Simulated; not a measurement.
## K3I2Br: geometry relaxation

K3I2Br (6 atoms in the cell), computed with DFT, LDA, plane waves, PAW, no spin polarisation.

The structure derives from a Materials Project entry.

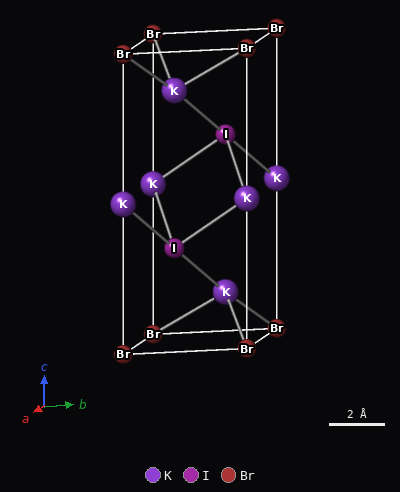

*The input geometry (ball-and-stick view of the cell of the calculation, seen slightly off an axis).*

**Input**
```yaml
crystal:
  lattice:
    - [4.7110565424, 0.0, 0.0]
    - [-2.3555282712, 4.0798946443, 0.0]
    - [0.0, 0.0, 11.1053]
  atoms:
    - { symbol: K, position: [0.0, 0.0, 0.5] }
    - { symbol: K, position: [0.3333333333, 0.6666666667, 0.1500969033] }
    - { symbol: K, position: [0.6666666667, 0.3333333333, 0.8499030967] }
    - { symbol: I, position: [0.3333333333, 0.6666666667, 0.6750221222] }
    - { symbol: I, position: [0.6666666667, 0.3333333333, 0.3249778778] }
    - { symbol: Br, position: [0.0, 0.0, 0.0] }
kpoints:
  mp_grid: { grid: [6, 6, 2] }
hamiltonian:
  xc: lda
scf:
  occupations: { method: gaussian, width: 0.05 }
  convergence: { dr2_threshold: 1.0e-06 }
output:
  forces: true
  eigenvalues: true
  stress: true
relax:
  adjacent_minimum: "off"
  f_tol: 0.01
  max_steps: 30
accuracy: medium
```

Run on 1 thread of Intel Xeon @ 2.70GHz, 189 GiB of memory available, shared host.

Launched with:
```bash
dft run input.yaml --threads 1 --pin off --max-ram 2048MiB --backend cpu --events-out ev --progress --plain --runs-dir out
```

**What the program printed**
```
Warning: scf.convergence.dr2_threshold = 1e-6 eV is looser than this run's default, which is 1e-7 eV or tighter. The error in the forces grows as the threshold's square root, so leave the key out unless less accurate forces are enough
Warning: output.stress: scf.convergence.dr2_threshold = 1e-6 eV is looser than the 6e-10 eV advised for a printed stress (1e-10 eV for each atom of the cell: 6). What an SCF threshold leaves in a stress goes as its square root, and in the free energy as the threshold itself, and one threshold admits the most on a small cell: of the crystals measured, under no hybrid functional and no lock of the moments, on runs that ended without the residual-converged pass, on stresses that held no estimate of that error, the worst erred by over 100 MPa in a component at 1e-7 eV an atom and by under 5 at 1e-10. Every solve of this run answers to scf.convergence.dr2_threshold, and the tensor of one is reported: a single SCF on the reported geometry and on this run's grids (its basis.xc_grid and basis.ecutrho_ratio typed), with scf.convergence.dr2_threshold at 6e-10 eV or tighter, prints it and tightens no other solve. Else set scf.convergence.dr2_threshold to 6e-10 eV or tighter. The threshold is an SCF's pass mark: one that does not reach it within its budget of iterations ends unconverged, or closes short of it on a stop that the run arms, and scf.convergence.dr2_threshold's page says what that costs each kind of run
Engine: dft, x86_64-unknown-linux-gnu
Pseudopotentials: kind: paw
Pseudopotential: K, paw, valence charge 9, recommended cutoff 420 eV (normal), K.paw
Pseudopotential: I, paw, valence charge 17, recommended cutoff 420 eV (normal), I.paw
Pseudopotential: Br, paw, valence charge 7, recommended cutoff 420 eV (normal), Br.paw
Functional definition: SPW92
  exchange = slater_x
  correlation = pw_c
Crystal: 6 atoms, lattice volume = 213.451 Å³
Basis set: ecut = 420 eV, 4159 PW (Γ)
Bands: 41, of which v1, the nominal top of the filled ones, is band 34 counted from 1 (33 counted from 0)
Symmetry: 12 space group operations
Space group: P-3m1 (ITA 164), of the structure as read, at distance tolerance 6.0e-5 Å
k-points: 14 of 72
Non-local potential: K, projectors of the file, l = 0: 3, l = 1: 2, l = 2: 2
Non-local potential: I, projectors of the file, l = 0: 2, l = 1: 2, l = 2: 2, l = 3: 2
Non-local potential: Br, projectors of the file, l = 0: 2, l = 1: 2, l = 2: 2
PAW form: soft (Blöchl's): semilocal exchange-correlation on the pseudo side does not see the compensation charge
PAW frozen core: K, regenerated for the run's functional, and the local potential with it (the file was generated under x = pbe(κ = 0.804, μ = 0.2195149727645171), c = pbe(β = 0.06672455060314922))
PAW frozen core: I, regenerated for the run's functional, and the local potential with it (the file was generated under x = pbe(κ = 0.804, μ = 0.2195149727645171), c = pbe(β = 0.06672455060314922))
PAW frozen core: Br, regenerated for the run's functional, and the local potential with it (the file was generated under x = pbe(κ = 0.804, μ = 0.2195149727645171), c = pbe(β = 0.06672455060314922))
PAW one-centre angular grid: K, 110 points (default); XC on 64 Gauss nodes
PAW one-centre angular grid: I, 590 points (default); XC on 64 Gauss nodes
PAW one-centre angular grid: Br, 110 points (default); XC on 64 Gauss nodes
Initial density: superposition of atomic densities (neutral atoms: chi_scale 0, normalization atom), corrected by the library's trained network
Initial wavefunctions: pseudopotential atomic-orbital guess
Functional: x = slater, c = lda
SCF iter   1: F=—  HF=-21903.785571 eV  |F-HF|=—  |Δ(HF+E_count)|=         —  Δρ=4.88e-3  dr2=2.70e-2  ethr=1.77e-3  ⟨swp⟩=13.2  Hψ=3297  notcnv=0
preconditioner: auto → Resta (q_TF=auto, 2.255 Å⁻¹)  ε∞=2.5  [insulator: Δε(μ)=3.902 eV  Ē_g=13.257 eV  σ=0.050 eV  W_gap=1.00  n_scr=36 (ndim 8)  ℏωp=16.5 eV  f_vac=0.065  D(μ)=0.00/eV (n_scr^D=0)  ε∞_Penn≈2.5]
SCF iter   2: F=—  HF=-21903.778989 eV  |F-HF|=—  |Δ(HF+E_count)|=   6.58e-3  Δρ=2.64e-3  dr2=8.10e-3  ethr=3.97e-5  ⟨swp⟩=1.5  Hψ=696  notcnv=0  defer=15
SCF iter   3: F=—  HF=-21903.777638 eV  |F-HF|=—  |Δ(HF+E_count)|=   1.35e-3  Δρ=3.48e-4  dr2=2.31e-4  ethr=1.19e-5  ⟨swp⟩=3.0  Hψ=1021  notcnv=0  defer=15
SCF iter   4: F=—  HF=-21903.777525 eV  |F-HF|=—  |Δ(HF+E_count)|=   1.13e-4  Δρ=9.17e-5  dr2=2.13e-5  ethr=3.40e-7  ⟨swp⟩=2.0  Hψ=1021  notcnv=0  defer=15
SCF iter   5: F=—  HF=-21903.777534 eV  |F-HF|=—  |Δ(HF+E_count)|=   9.25e-6  Δρ=2.33e-5  dr2=1.49e-6  ethr=3.13e-8  ⟨swp⟩=2.9  Hψ=1040  notcnv=0  defer=15
SCF iter   6: F=-21903.777535 eV  HF=-21903.777535 eV  |F-HF|=2.60e-9  |Δ(HF+E_count)|=   7.44e-7  Δρ=4.47e-6  dr2=5.43e-8  ethr=1.47e-9  ⟨swp⟩=12.9  Hψ=2609  notcnv=0
SCF 1 converged in 6 iterations: F = -21903.777535 eV  dr2 = 5.43e-8
  greatest PAW one-centre occupation: 1.000 electrons in one spin orbital (limit 2), on the I atom at site 4 (counted from 0), in its partial waves of l = 2
relax step   1: F+E_penalty+E_count = -21903.77753486 eV  Δ(F+E_penalty+E_count) = +0.000e0 eV  max|allowed force component| = 2.672e-2 eV/Å  Δτ_max = 0.0000 Å  (6 SCF iters, accepted)
Initial density: handed on by an earlier stage of this run
Initial wavefunctions: those handed on with the density
iter 1 solved again at ethr=1.40e-6 eV; its pass at ethr=3.10e-3 eV (dr2=9.55e-4 eV) is discarded
SCF iter   1: F=—  HF=-21903.778236 eV  |F-HF|=—  |Δ(HF+E_count)|=         —  Δρ=6.01e-4  dr2=1.00e-3  ethr=1.40e-6  ⟨swp⟩=2.0  Hψ=1746  notcnv=0  defer=29
preconditioner: auto → Resta (q_TF=auto, 2.255 Å⁻¹)  ε∞=2.5  [insulator: Δε(μ)=3.902 eV  Ē_g=13.293 eV  σ=0.050 eV  W_gap=1.00  n_scr=36 (ndim 8)  ℏωp=16.5 eV  f_vac=0.054  D(μ)=0.00/eV (n_scr^D=0)  ε∞_Penn≈2.5]
SCF iter   2: F=—  HF=-21903.777882 eV  |F-HF|=—  |Δ(HF+E_count)|=   3.54e-4  Δρ=1.73e-4  dr2=9.31e-5  ethr=1.40e-6  ⟨swp⟩=2.0  Hψ=668  notcnv=0  defer=29
SCF iter   3: F=—  HF=-21903.777855 eV  |F-HF|=—  |Δ(HF+E_count)|=   2.71e-5  Δρ=5.40e-5  dr2=4.40e-6  ethr=1.37e-7  ⟨swp⟩=2.0  Hψ=826  notcnv=0  defer=29
SCF iter   4: F=-21903.777854 eV  HF=-21903.777854 eV  |F-HF|=3.60e-7  |Δ(HF+E_count)|=   8.78e-7  Δρ=7.61e-6  dr2=4.63e-7  ethr=1.47e-9  ⟨swp⟩=13.9  Hψ=2792  notcnv=0
SCF 2 converged in 4 iterations: F = -21903.777854 eV  dr2 = 4.63e-7
relax step   2: F+E_penalty+E_count = -21903.77785397 eV  Δ(F+E_penalty+E_count) = -3.191e-4 eV  max|allowed force component| = 1.440e-3 eV/Å  Δτ_max = 0.0118 Å  (4 SCF iters, accepted)
```

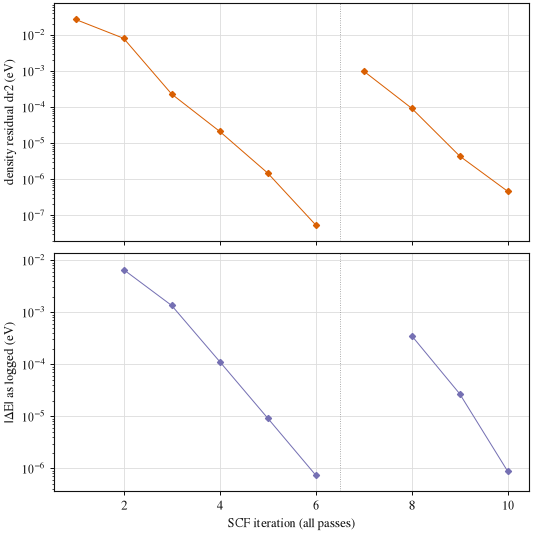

*Convergence of the self-consistent field: density residual dr2 and size of the energy change against the SCF iteration. The dotted lines part the SCF passes of the relaxation: geometry steps, rejected trials and re-solves on a re-selected basis.*

The passes take 6 and 4 iterations.

```
SCF converged after 4 iterations
Free energy (F): -21903.777854 eV
Harris-Foulkes:  -21903.777854 eV  (|F-HF|=3.60e-7)
Internal energy: -21903.777854 eV  (E = F + TS)
E sigma→0 (E₀):  -21903.777854 eV
Fermi energy:    5.022629 eV
--- Per-component energies (eV) ---
  E_band       = -1109.860919
  E_kinetic    = 1279.381521
  E_local      = -6341.537293  (includes V_loc(G=0)·N_el)
  E_nonlocal   = -51.712500
  E_hartree    = 2903.289218
  E_xc         = -917.550251
  E_vxc        = -856.428058  (∫ρ·V_xc dr)
  E_paw        = -13710.437614  (= ΣΔE_a)
  E_vpaw       = -946.148210  (= ΣTr[D̂ρ^β])
  E_aug_tail   = 0.000077  (compensation charges beyond the density's cutoff)
  E_ewald      = -5067.752454
  E_core_change = 2.541441  (= ΣΔE_core)
  E_smearing   = -0.000000  (= −TS)
  E_closure    = 0.000000  (closes the sum)
  Σ components = -21903.777854   (vs F -21903.777854, Δ=0.00e0)
--- Forces (eV/Å), atoms counted from 1 ---
  atom   1  K      0.00000000     0.00000000     0.00000000
  atom   2  K      0.00000000     0.00000000     0.00019690
  atom   3  K      0.00000000    -0.00000000    -0.00019690
  atom   4  I      0.00000000    -0.00000000     0.00143992
  atom   5  I     -0.00000000     0.00000000    -0.00143992
  atom   6  Br     0.00000000    -0.00000000     0.00000000
  max |Σ_I F_I| component: 1.81e-20 eV/Å
--- Stress (GPa, compression-positive) ---
        0.663689      -0.000000      -0.000000
       -0.000000       0.663689      -0.000000
       -0.000000       0.000000       0.933613
  P = ⅓ Tr σ = 0.7537 GPa (7.537 kbar)
--- Band table (eV; the first three rows and the last of 14) ---
  k-point 0: bands = ["-39.7177", "-39.7177", "-39.7177", "-39.7177", "-39.7144", "-39.7144", "-39.7119", "-39.7119", "-39.7119", "-39.7119", "-24.8798", "-24.8702", "-24.8209", "-10.1995", "-8.8900", "-8.6354", "-8.5913", "-8.5913", "-8.5793", "-8.5793", "-8.5602", "-8.5371", "-8.5371", "-7.5527", "-7.2633", "1.3691", "1.6622", "1.9223", "1.9223", "2.7649", "2.7649", "2.9740", "3.0667", "3.0667", "6.9782", "8.4403", "8.4874", "9.3359", "9.3359", "9.7068", "10.2787"]
  k-point 1: bands = ["-39.7177", "-39.7177", "-39.7177", "-39.7177", "-39.7144", "-39.7144", "-39.7119", "-39.7119", "-39.7119", "-39.7119", "-24.8797", "-24.8703", "-24.8209", "-10.1996", "-8.8651", "-8.7175", "-8.5913", "-8.5913", "-8.5793", "-8.5793", "-8.5371", "-8.5371", "-8.4968", "-7.5677", "-7.2542", "1.1499", "1.9159", "1.9159", "2.2672", "2.5076", "2.8186", "2.8186", "3.0163", "3.0163", "7.6424", "7.9109", "8.6029", "9.1726", "9.6705", "9.6705", "9.7418"]
  k-point 2: bands = ["-39.7177", "-39.7177", "-39.7177", "-39.7177", "-39.7144", "-39.7144", "-39.7119", "-39.7119", "-39.7119", "-39.7119", "-24.8781", "-24.8697", "-24.8199", "-10.1996", "-8.8598", "-8.7567", "-8.6073", "-8.6036", "-8.5786", "-8.5712", "-8.5622", "-8.5417", "-8.4681", "-7.4815", "-7.2876", "1.4268", "1.5374", "1.9114", "2.0420", "2.5745", "2.6096", "2.7291", "2.8564", "2.9617", "7.6120", "8.5512", "8.9037", "9.2193", "9.6012", "9.7486", "9.7988"]
  k-point 13: bands = ["-39.7177", "-39.7177", "-39.7177", "-39.7177", "-39.7144", "-39.7144", "-39.7119", "-39.7119", "-39.7119", "-39.7119", "-24.8702", "-24.8702", "-24.8164", "-10.2012", "-8.8152", "-8.8152", "-8.6330", "-8.6330", "-8.6264", "-8.6080", "-8.6080", "-8.5724", "-8.4059", "-7.3003", "-7.3003", "1.4620", "1.4620", "1.6642", "2.1293", "2.1293", "2.1366", "2.2640", "2.4788", "2.4788", "9.1930", "9.1930", "9.5197", "9.6527", "9.6527", "9.6986", "10.4739"]
--- Relaxed structure (2 steps of the walk, 2 accepted, 0 SCFs on fresh bases) ---
  F+E_penalty+E_count = -21903.77785397 eV   max|allowed force component| = 1.440e-3 eV/Å
  atoms:
    - { symbol: K, position: [-1.2514971671243776e-35, -4.5894123589032707e-36, 0.5] }
    - { symbol: K, position: [0.33333333333333337, 0.6666666666666667, 0.14903287719916344] }
    - { symbol: K, position: [0.6666666666666667, 0.33333333333333337, 0.8509671228008365] }
    - { symbol: I, position: [0.33333333333333337, 0.6666666666666667, 0.6755533422008502] }
    - { symbol: I, position: [0.6666666666666667, 0.33333333333333337, 0.3244466577991498] }
    - { symbol: Br, position: [-7.141325496354518e-36, -6.5563033698618155e-37, 0.0] }
```

**Trajectory as extended XYZ (Å, eV, eV/Å), 2 frames, from step=1 to step=2**
```
6
Lattice="4.7111 0.0000 0.0000 -2.3555 4.0799 0.0000 0.0000 0.0000 11.1053" Properties=species:S:1:pos:R:3:forces:R:3 step=1 energy=-21903.77754
K     0.0000    0.0000    5.5526    0.0000   0.0000   0.0000
K     0.0000    2.7199    1.6669    0.0000   0.0000  -0.0267
K     2.3555    1.3600    9.4384    0.0000   0.0000   0.0267
I     0.0000    2.7199    7.4963    0.0000   0.0000   0.0006
I     2.3555    1.3600    3.6090    0.0000   0.0000  -0.0006
Br    0.0000    0.0000    0.0000    0.0000   0.0000   0.0000
6
Lattice="4.7111 0.0000 0.0000 -2.3555 4.0799 0.0000 0.0000 0.0000 11.1053" Properties=species:S:1:pos:R:3:forces:R:3 step=2 energy=-21903.77785
K     0.0000    0.0000    5.5526    0.0000   0.0000   0.0000
K     0.0000    2.7199    1.6551    0.0000   0.0000   0.0002
K     2.3555    1.3600    9.4502    0.0000   0.0000  -0.0002
I     0.0000    2.7199    7.5022    0.0000   0.0000   0.0014
I     2.3555    1.3600    3.6031    0.0000   0.0000  -0.0014
Br    0.0000    0.0000    0.0000    0.0000   0.0000   0.0000
```

**Results in brief**

- outcome: converged
- space group (tolerance 0.01 Å): P-3m1 (164)
- electrons treated: 68
- free energy: −21903.7779 eV
- Fermi energy: 5.023 eV
- gap on the k-point mesh: 3.91 eV
- pressure: 0.75 GPa
- final volume: 213.45 Å³
- largest force (length of the vector) at the end: 0.001 eV/Å
- final cell: a = 4.711 Å, b = 4.711 Å, c = 11.105 Å, α = 90.00°, β = 90.00°, γ = 120.00°
- wall time: 17 s
- peak memory: 0.48 GiB

**Notes**

Settings chosen away from the usual ones: scf.convergence.dr2_threshold set to 1e-06; accuracy set to medium; basis.ecutwfc removed. The program warns: the SCF threshold is loose for the printed forces; the SCF threshold is looser than advised for the printed stress.
